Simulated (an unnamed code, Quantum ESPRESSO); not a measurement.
# GdS (Fm-3m): what a setting does to the phonons, part 2 of 4

Which settings are enough for the phonons of GdS (Fm-3m)?

Quantum ESPRESSO 7.5; DFT PBEsol, scalar-relativistic, plane waves, PseudoDojo norm-conserving, 4f in core pseudopotentials.

So far. Step 5 (Linear response at Γ): The acoustic modes at Γ come out as far as 6.2 cm⁻¹ from zero, where they should vanish, a small numerical error. The relaxed cell has a = 5.504 Å (conventional setting).

### 6. Modes with the sum rule

A rigid shift of the crystal must cost nothing, but grids and finite bases break this; the acoustic sum rule is imposed before the matrix is diagonalised again.

dynmat.in reads:

```
 &input
    fildyn='g.dyn',
    asr='simple',
    fileig='dynmat.eig',
 /
```

Started as:

```
$ dynmat.x -in dynmat.in > dynmat.out
```

Output:

```text
[banner, memory and clock lines left out]
Program DYNMAT v.7.5

     Reading Dynamical Matrix from file g.dyn
     ...Force constants read
     ...epsilon and Z* not read (not found on file)
     A direction for q was not specified:TO-LO splitting will be absent

     Polarizability (A^3 units)
     multiply by 1.000000 for Clausius-Mossotti correction
         0.000000    0.000000    0.000000
         0.000000    0.000000    0.000000
         0.000000    0.000000    0.000000

     IR activities are in (D/A)^2/amu units

# mode   [cm-1]    [THz]      IR
    1      0.00    0.0000    0.0000
    2      0.00    0.0000    0.0000
    3      0.00    0.0000    0.0000
    4    282.10    8.4572    0.0000
    5    282.10    8.4572    0.0000
    6    282.10    8.4572    0.0000
```

Numbers from this step:

* highest optical zone-centre mode (no LO-TO term): 282.1 cm⁻¹
* lowest optical zone-centre mode: 282.1 cm⁻¹

Unit eigenvectors of the mass-weighted matrix after the sum rule; no LO-TO term. Modes at Γ, with each element's share of the kinetic energy:

```csv
mode,frequency (cm⁻¹),symmetry,Gd %,S %
1,0.0,acoustic,83,17
2,0.0,acoustic,83,17
3,0.0,acoustic,83,17
4,282.1,T1u,17,83
5,282.1,T1u,17,83
6,282.1,T1u,17,83
```

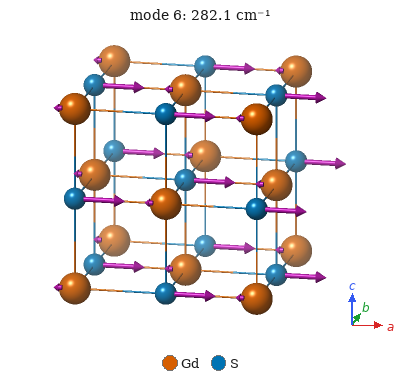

Displacement patterns of mode 6 at Γ; arrows are exaggerated. Some periodic images of atoms are drawn too.

The rule moves no optical mode by more than 0.3 cm⁻¹.

### 7. Zone-centre response, alpha_mix 0.1

Mixing decides how fast the response converges, and should not change where it ends.

It starts from a fresh copy of the ground state of step 4.

ph.in reads:

```
phonons
 &inputph
    prefix='x',
    outdir='./tmp',
    fildyn='s.dyn',
    tr2_ph=1.0d-18,
    alpha_mix(1)=0.1,
    nmix_ph=8,
    niter_ph=60,
 /
0.000000000 0.000000000 0.000000000
```

Started as:

```
$ OMP_NUM_THREADS=1 mpirun -n 4 ph.x -nk 4 -in ph.in > ph.out
```

Output:

```text
[banners, grids, parts of the stress and lines that vanish by symmetry left out]
[banner, memory and clock lines left out]
Program PHONON v.7.5

[...]
Exchange-correlation= PBESOL
                           (   1   4  10   8   0   0   0)
[...]
kinetic-energy cut-off    =      44.0000  Ry
     charge density cut-off    =     176.0000  Ry
     convergence threshold     =      1.0E-18
[...]
Exchange-correlation= PBESOL
                           (   1   4  10   8   0   0   0)
[...]
q = (   0.0000000   0.0000000   0.0000000 )
     49 Sym.Ops. (with q -> -q+G )
     G cutoff =  482.3595  (  11017 G-vectors)     FFT grid: ( 32, 32, 32)
     number of k points=    72  Marzari-Vanderbilt smearing, width (Ry)=  0.0200
[...]
Mode symmetry, O_h (m-3m)  point group:
[...]
Representation #   1 modes #   1   2   3
[...]
End of self-consistent calculation
     Convergence has been achieved
     Representation #   2 modes #   4   5   6
[...]
End of self-consistent calculation
     Convergence has been achieved
[...]
q = (    0.000000000   0.000000000   0.000000000 )
[...]
freq (    1) =      -0.187547 [THz] =      -6.255891 [cm-1]
     freq (    2) =      -0.187547 [THz] =      -6.255891 [cm-1]
     freq (    3) =      -0.187547 [THz] =      -6.255891 [cm-1]
     freq (    4) =       8.450344 [THz] =     281.873130 [cm-1]
     freq (    5) =       8.450344 [THz] =     281.873130 [cm-1]
     freq (    6) =       8.450344 [THz] =     281.873130 [cm-1]
[...]
Mode symmetry, O_h (m-3m)  point group:
     freq (   1-   3) =         -6.3  [cm-1]   --> T_1u G_15  G_4- I
     freq (   4-   6) =        281.9  [cm-1]   --> T_1u G_15  G_4- I
```

The highest optical mode lies at 281.9 cm⁻¹; 24 response iterations.

### 8. Linear response at Γ, alpha_mix 0.3

It starts from a fresh copy of the ground state of step 4.

Changes to ph.in since step 7:

```diff
@@ -6,3 +6,3 @@
     tr2_ph=1.0d-18,
-    alpha_mix(1)=0.1,
+    alpha_mix(1)=0.3,
     nmix_ph=8,
```

Output:

```text
[banners, grids, parts of the stress and lines that vanish by symmetry left out]
[banner, memory and clock lines left out]
Program PHONON v.7.5

[...]
Exchange-correlation= PBESOL
                           (   1   4  10   8   0   0   0)
[...]
kinetic-energy cut-off    =      44.0000  Ry
     charge density cut-off    =     176.0000  Ry
     convergence threshold     =      1.0E-18
[...]
Exchange-correlation= PBESOL
                           (   1   4  10   8   0   0   0)
[...]
q = (   0.0000000   0.0000000   0.0000000 )
     49 Sym.Ops. (with q -> -q+G )
     G cutoff =  482.3595  (  11017 G-vectors)     FFT grid: ( 32, 32, 32)
     number of k points=    72  Marzari-Vanderbilt smearing, width (Ry)=  0.0200
[...]
Mode symmetry, O_h (m-3m)  point group:
[...]
Representation #   1 modes #   1   2   3
[...]
End of self-consistent calculation
     Convergence has been achieved
     Representation #   2 modes #   4   5   6
[...]
End of self-consistent calculation
     Convergence has been achieved
[...]
q = (    0.000000000   0.000000000   0.000000000 )
[...]
freq (    1) =      -0.187416 [THz] =      -6.251528 [cm-1]
     freq (    2) =      -0.187416 [THz] =      -6.251528 [cm-1]
     freq (    3) =      -0.187416 [THz] =      -6.251528 [cm-1]
     freq (    4) =       8.450335 [THz] =     281.872834 [cm-1]
     freq (    5) =       8.450335 [THz] =     281.872834 [cm-1]
     freq (    6) =       8.450335 [THz] =     281.872834 [cm-1]
[...]
Mode symmetry, O_h (m-3m)  point group:
     freq (   1-   3) =         -6.3  [cm-1]   --> T_1u G_15  G_4- I
     freq (   4-   6) =        281.9  [cm-1]   --> T_1u G_15  G_4- I
```

The highest optical mode lies at 281.9 cm⁻¹, +0.0 from the run before; 20 response iterations.

### 9. Zone-centre response, alpha_mix 0.5

It starts from a fresh copy of the ground state of step 4.

Changes to ph.in since step 8:

```diff
@@ -6,3 +6,3 @@
     tr2_ph=1.0d-18,
-    alpha_mix(1)=0.3,
+    alpha_mix(1)=0.5,
     nmix_ph=8,
```

Output:

```text
[banners, grids, parts of the stress and lines that vanish by symmetry left out]
[banner, memory and clock lines left out]
Program PHONON v.7.5

[...]
Exchange-correlation= PBESOL
                           (   1   4  10   8   0   0   0)
[...]
kinetic-energy cut-off    =      44.0000  Ry
     charge density cut-off    =     176.0000  Ry
     convergence threshold     =      1.0E-18
[...]
Exchange-correlation= PBESOL
                           (   1   4  10   8   0   0   0)
[...]
q = (   0.0000000   0.0000000   0.0000000 )
     49 Sym.Ops. (with q -> -q+G )
     G cutoff =  482.3595  (  11017 G-vectors)     FFT grid: ( 32, 32, 32)
     number of k points=    72  Marzari-Vanderbilt smearing, width (Ry)=  0.0200
[...]
Mode symmetry, O_h (m-3m)  point group:
[...]
Representation #   1 modes #   1   2   3
[...]
End of self-consistent calculation
     Convergence has been achieved
     Representation #   2 modes #   4   5   6
[...]
End of self-consistent calculation
     Convergence has been achieved
[...]
q = (    0.000000000   0.000000000   0.000000000 )
[...]
freq (    1) =      -0.187201 [THz] =      -6.244361 [cm-1]
     freq (    2) =      -0.187201 [THz] =      -6.244361 [cm-1]
     freq (    3) =      -0.187201 [THz] =      -6.244361 [cm-1]
     freq (    4) =       8.450316 [THz] =     281.872195 [cm-1]
     freq (    5) =       8.450316 [THz] =     281.872195 [cm-1]
     freq (    6) =       8.450316 [THz] =     281.872195 [cm-1]
[...]
Mode symmetry, O_h (m-3m)  point group:
     freq (   1-   3) =         -6.2  [cm-1]   --> T_1u G_15  G_4- I
     freq (   4-   6) =        281.9  [cm-1]   --> T_1u G_15  G_4- I
```

The highest optical mode lies at 281.9 cm⁻¹, +0.0 from the run before; 16 response iterations.

### 10. Zone-centre response, alpha_mix 0.7

It starts from a fresh copy of the ground state of step 4.

Changes to ph.in since step 9:

```diff
@@ -6,3 +6,3 @@
     tr2_ph=1.0d-18,
-    alpha_mix(1)=0.5,
+    alpha_mix(1)=0.7,
     nmix_ph=8,
```

Output:

```text
[banners, grids, parts of the stress and lines that vanish by symmetry left out]
[banner, memory and clock lines left out]
Program PHONON v.7.5

[...]
Exchange-correlation= PBESOL
                           (   1   4  10   8   0   0   0)
[...]
kinetic-energy cut-off    =      44.0000  Ry
     charge density cut-off    =     176.0000  Ry
     convergence threshold     =      1.0E-18
[...]
Exchange-correlation= PBESOL
                           (   1   4  10   8   0   0   0)
[...]
q = (   0.0000000   0.0000000   0.0000000 )
     49 Sym.Ops. (with q -> -q+G )
     G cutoff =  482.3595  (  11017 G-vectors)     FFT grid: ( 32, 32, 32)
     number of k points=    72  Marzari-Vanderbilt smearing, width (Ry)=  0.0200
[...]
Mode symmetry, O_h (m-3m)  point group:
[...]
Representation #   1 modes #   1   2   3
[...]
End of self-consistent calculation
     Convergence has been achieved
     Representation #   2 modes #   4   5   6
[...]
End of self-consistent calculation
     Convergence has been achieved
[...]
q = (    0.000000000   0.000000000   0.000000000 )
[...]
freq (    1) =      -0.187390 [THz] =      -6.250650 [cm-1]
     freq (    2) =      -0.187390 [THz] =      -6.250650 [cm-1]
     freq (    3) =      -0.187390 [THz] =      -6.250650 [cm-1]
     freq (    4) =       8.450334 [THz] =     281.872803 [cm-1]
     freq (    5) =       8.450334 [THz] =     281.872803 [cm-1]
     freq (    6) =       8.450334 [THz] =     281.872803 [cm-1]
[...]
Mode symmetry, O_h (m-3m)  point group:
     freq (   1-   3) =         -6.3  [cm-1]   --> T_1u G_15  G_4- I
     freq (   4-   6) =        281.9  [cm-1]   --> T_1u G_15  G_4- I
```

The highest optical mode lies at 281.9 cm⁻¹, +0.0 from the run before; 16 response iterations.

### 11. Zone-centre response, alpha_mix 0.9

It starts from a fresh copy of the ground state of step 4.

Changes to ph.in since step 10:

```diff
@@ -6,3 +6,3 @@
     tr2_ph=1.0d-18,
-    alpha_mix(1)=0.7,
+    alpha_mix(1)=0.9,
     nmix_ph=8,
```

Output:

```text
[banners, grids, parts of the stress and lines that vanish by symmetry left out]
[banner, memory and clock lines left out]
Program PHONON v.7.5

[...]
Exchange-correlation= PBESOL
                           (   1   4  10   8   0   0   0)
[...]
kinetic-energy cut-off    =      44.0000  Ry
     charge density cut-off    =     176.0000  Ry
     convergence threshold     =      1.0E-18
[...]
Exchange-correlation= PBESOL
                           (   1   4  10   8   0   0   0)
[...]
q = (   0.0000000   0.0000000   0.0000000 )
     49 Sym.Ops. (with q -> -q+G )
     G cutoff =  482.3595  (  11017 G-vectors)     FFT grid: ( 32, 32, 32)
     number of k points=    72  Marzari-Vanderbilt smearing, width (Ry)=  0.0200
[...]
Mode symmetry, O_h (m-3m)  point group:
[...]
Representation #   1 modes #   1   2   3
[...]
End of self-consistent calculation
     Convergence has been achieved
     Representation #   2 modes #   4   5   6
[...]
End of self-consistent calculation
     Convergence has been achieved
[...]
q = (    0.000000000   0.000000000   0.000000000 )
[...]
freq (    1) =      -0.187205 [THz] =      -6.244477 [cm-1]
     freq (    2) =      -0.187205 [THz] =      -6.244477 [cm-1]
     freq (    3) =      -0.187205 [THz] =      -6.244477 [cm-1]
     freq (    4) =       8.450330 [THz] =     281.872669 [cm-1]
     freq (    5) =       8.450330 [THz] =     281.872669 [cm-1]
     freq (    6) =       8.450330 [THz] =     281.872669 [cm-1]
[...]
Mode symmetry, O_h (m-3m)  point group:
     freq (   1-   3) =         -6.2  [cm-1]   --> T_1u G_15  G_4- I
     freq (   4-   6) =        281.9  [cm-1]   --> T_1u G_15  G_4- I
```

The highest optical mode lies at 281.9 cm⁻¹, +0.0 from the run before; 14 response iterations.

### 12. The series together: alpha_mix

No sum rule. Series, by row:

```csv
alpha_mix,mode 1 (cm⁻¹),mode 2 (cm⁻¹),mode 3 (cm⁻¹),mode 4 (cm⁻¹),mode 5 (cm⁻¹),mode 6 (cm⁻¹),pressure (GPa)
0.1,-6.26,-6.26,-6.26,281.9,281.9,281.9,-0.15
0.3,-6.25,-6.25,-6.25,281.9,281.9,281.9,-0.15
0.5,-6.24,-6.24,-6.24,281.9,281.9,281.9,-0.15
0.7,-6.25,-6.25,-6.25,281.9,281.9,281.9,-0.15
0.9,-6.24,-6.24,-6.24,281.9,281.9,281.9,-0.15
```

### 13. Self-consistent run for the response, ecutrho 176 Ry

The density cutoff sets the real-space grid. Four times the wave cutoff is exact for the density of norm-conserving files; finer grids help exchange and correlation, core corrections and augmentation charges.

scf.in reads:

```
 &control
    calculation='scf',
    prefix='x',
    outdir='./tmp',
    pseudo_dir='./pseudo',
    tprnfor=.true.,
    tstress=.true.,
 /
 &system
    ibrav=2,
    celldm(1)=10.40181137,
    nat=2,
    ntyp=2,
    ecutwfc=44.0,
    input_dft='pbesol',
    occupations='smearing',
    smearing='mv',
    degauss=0.02,
 /
 &electrons
    conv_thr=1.0d-12,
    mixing_beta=0.7,
    electron_maxstep=100,
 /
ATOMIC_SPECIES
 Gd    157.2500  Gd.upf
 S      32.0600  S.upf
ATOMIC_POSITIONS crystal
 Gd     0.000000000   0.000000000   0.000000000
 S      0.500000000   0.500000000   0.500000000
K_POINTS automatic
 12 12 12 0 0 0
```

Started as:

```
$ OMP_NUM_THREADS=1 mpirun -n 4 pw.x -nk 4 -in scf.in > scf.out
```

Output:

```text
[banners, grids, parts of the stress and lines that vanish by symmetry left out]
[banner, memory and clock lines left out]
Program PWSCF v.7.5

[...]
Exchange-correlation= PBESOL
                           (   1   4  10   8   0   0   0)
[...]
kinetic-energy cutoff     =      44.0000  Ry
     charge density cutoff     =     176.0000  Ry
     scf convergence threshold =      1.0E-12
[...]
Exchange-correlation= PBESOL
                           (   1   4  10   8   0   0   0)
[...]
48 Sym. Ops., with inversion, found
[...]
number of k points=    72  Marzari-Vanderbilt smearing, width (Ry)=  0.0200
[...]
c_bands:  1 eigenvalues not converged
     c_bands:  1 eigenvalues not converged
[...]
End of self-consistent calculation
[...]
the Fermi energy is    12.8375 ev
!    total energy              =    -105.37630933 Ry
[...]
convergence has been achieved in  21 iterations
[...]
atom    1 type  1   force =     0.00000000    0.00000000    0.00000000
     atom    2 type  2   force =     0.00000000    0.00000000    0.00000000
     Total force =     0.000000     Total SCF correction =     0.000000
[...]
total   stress  (Ry/bohr**3)                   (kbar)     P=       -1.54
[...]
XML data file, charge density, pseudopotentials, collected wavefunctions
```

### 14. Linear response at Γ, ecutrho 176 Ry

It starts from a fresh copy of the ground state of step 13.

Changes to ph.in since step 11:

```diff
@@ -6,5 +6,4 @@
     tr2_ph=1.0d-18,
-    alpha_mix(1)=0.9,
+    alpha_mix(1)=0.4,
     nmix_ph=8,
-    niter_ph=60,
  /
```

Started as:

```
$ OMP_NUM_THREADS=1 mpirun -n 4 ph.x -nk 4 -in ph.in > ph.out
```

Output:

```text
[banners, grids, parts of the stress and lines that vanish by symmetry left out]
[banner, memory and clock lines left out]
Program PHONON v.7.5

[...]
Exchange-correlation= PBESOL
                           (   1   4  10   8   0   0   0)
[...]
kinetic-energy cut-off    =      44.0000  Ry
     charge density cut-off    =     176.0000  Ry
     convergence threshold     =      1.0E-18
[...]
Exchange-correlation= PBESOL
                           (   1   4  10   8   0   0   0)
[...]
q = (   0.0000000   0.0000000   0.0000000 )
     49 Sym.Ops. (with q -> -q+G )
     G cutoff =  482.3595  (  11017 G-vectors)     FFT grid: ( 32, 32, 32)
     number of k points=    72  Marzari-Vanderbilt smearing, width (Ry)=  0.0200
[...]
Mode symmetry, O_h (m-3m)  point group:
[...]
Representation #   1 modes #   1   2   3
[...]
End of self-consistent calculation
     Convergence has been achieved
     Representation #   2 modes #   4   5   6
[...]
End of self-consistent calculation
     Convergence has been achieved
[...]
q = (    0.000000000   0.000000000   0.000000000 )
[...]
freq (    1) =      -0.187266 [THz] =      -6.246529 [cm-1]
     freq (    2) =      -0.187266 [THz] =      -6.246529 [cm-1]
     freq (    3) =      -0.187266 [THz] =      -6.246529 [cm-1]
     freq (    4) =       8.450321 [THz] =     281.872373 [cm-1]
     freq (    5) =       8.450321 [THz] =     281.872373 [cm-1]
     freq (    6) =       8.450321 [THz] =     281.872373 [cm-1]
[...]
Mode symmetry, O_h (m-3m)  point group:
     freq (   1-   3) =         -6.2  [cm-1]   --> T_1u G_15  G_4- I
     freq (   4-   6) =        281.9  [cm-1]   --> T_1u G_15  G_4- I
```

The highest optical mode lies at 281.9 cm⁻¹.

### 15. Ground state, ecutrho 264 Ry

Changes to scf.in since step 13:

```diff
@@ -14,2 +14,3 @@
     ecutwfc=44.0,
+    ecutrho=264.0,
     input_dft='pbesol',
```

Started as:

```
$ OMP_NUM_THREADS=1 mpirun -n 4 pw.x -nk 4 -in scf.in > scf.out
```

Output:

```text
[banners, grids, parts of the stress and lines that vanish by symmetry left out]
[banner, memory and clock lines left out]
Program PWSCF v.7.5

[...]
Exchange-correlation= PBESOL
                           (   1   4  10   8   0   0   0)
[...]
kinetic-energy cutoff     =      44.0000  Ry
     charge density cutoff     =     264.0000  Ry
     scf convergence threshold =      1.0E-12
[...]
Exchange-correlation= PBESOL
                           (   1   4  10   8   0   0   0)
[...]
48 Sym. Ops., with inversion, found
[...]
number of k points=    72  Marzari-Vanderbilt smearing, width (Ry)=  0.0200
[...]
c_bands:  1 eigenvalues not converged
     c_bands:  1 eigenvalues not converged
[...]
End of self-consistent calculation
[...]
the Fermi energy is    12.8375 ev
!    total energy              =    -105.37630930 Ry
[...]
convergence has been achieved in  14 iterations
[...]
atom    1 type  1   force =    -0.00000000   -0.00000000    0.00000000
     atom    2 type  2   force =    -0.00000000   -0.00000000   -0.00000000
     Total force =     0.000000     Total SCF correction =     0.000000
[...]
total   stress  (Ry/bohr**3)                   (kbar)     P=       -1.54
[...]
XML data file, charge density, pseudopotentials, collected wavefunctions
```

### 16. Linear response at Γ, ecutrho 264 Ry

It starts from a fresh copy of the ground state of step 15.

ph.in is that of step 14.

Started as:

```
$ OMP_NUM_THREADS=1 mpirun -n 4 ph.x -nk 4 -in ph.in > ph.out
```

Output:

```text
[banners, grids, parts of the stress and lines that vanish by symmetry left out]
[banner, memory and clock lines left out]
Program PHONON v.7.5

[...]
Exchange-correlation= PBESOL
                           (   1   4  10   8   0   0   0)
[...]
kinetic-energy cut-off    =      44.0000  Ry
     charge density cut-off    =     264.0000  Ry
     convergence threshold     =      1.0E-18
[...]
Exchange-correlation= PBESOL
                           (   1   4  10   8   0   0   0)
[...]
q = (   0.0000000   0.0000000   0.0000000 )
     49 Sym.Ops. (with q -> -q+G )
     G cutoff =  723.5393  (  20275 G-vectors)     FFT grid: ( 40, 40, 40)
     G cutoff =  482.3595  (  11017 G-vectors)  smooth grid: ( 32, 32, 32)
     number of k points=    72  Marzari-Vanderbilt smearing, width (Ry)=  0.0200
[...]
Mode symmetry, O_h (m-3m)  point group:
[...]
Representation #   1 modes #   1   2   3
[...]
End of self-consistent calculation
     Convergence has been achieved
     Representation #   2 modes #   4   5   6
[...]
End of self-consistent calculation
     Convergence has been achieved
[...]
q = (    0.000000000   0.000000000   0.000000000 )
[...]
freq (    1) =      -0.133317 [THz] =      -4.446971 [cm-1]
     freq (    2) =      -0.133317 [THz] =      -4.446971 [cm-1]
     freq (    3) =      -0.133317 [THz] =      -4.446971 [cm-1]
     freq (    4) =       8.453635 [THz] =     281.982908 [cm-1]
     freq (    5) =       8.453635 [THz] =     281.982908 [cm-1]
     freq (    6) =       8.453635 [THz] =     281.982908 [cm-1]
[...]
Mode symmetry, O_h (m-3m)  point group:
     freq (   1-   3) =         -4.4  [cm-1]   --> T_1u G_15  G_4- I
     freq (   4-   6) =        282.0  [cm-1]   --> T_1u G_15  G_4- I
```

The highest optical mode lies at 282.0 cm⁻¹, +0.1 from the run before.

(Continued in part 3 of 4.)

[Host names and launcher messages were left out of these logs when they were recorded.]

[Logs are printed without paths, hosts, clocks, repeated set-up lines and the standing remarks that a program may print on its own settings, such as how far it seeks lower states.]

[Hosts, paths, dates, database ids (printed as entryN), source tags and the programs' standing remarks are cut or masked in the printed files.]
